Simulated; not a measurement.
# Relaxation around an F vacancy in ScF₃

An F vacancy in ScF₃, a crystal with space group R3̄c: neutral, in a supercell of 63 atoms whose total spin moment was set to 1 μB. The atoms were relaxed with PBEsol.

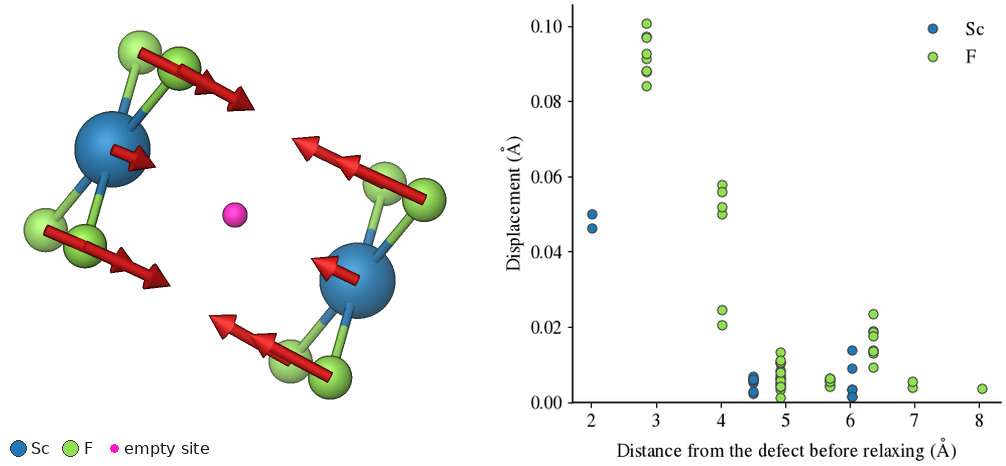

Left: the surroundings of the defect before relaxing, with arrows 15 times as long as the displacements. Right: how far each atom moves.

The nearest neighbours of the empty site are two Sc. Their distance from it shrinks from 2.01 to 1.96 Å on average. The largest displacement is 0.10 Å; beyond 5.7 Å, half the shortest distance between a defect and its periodic image, no atom moves by more than 0.03 Å.

The run (relaxation of atoms, PBEsol, spin-polarised, Sc16F47, 63 atoms, k-mesh 1×1×1, cutoff 420 eV) took 2.7 min on 4 threads of Arm Neoverse V1, shared host.
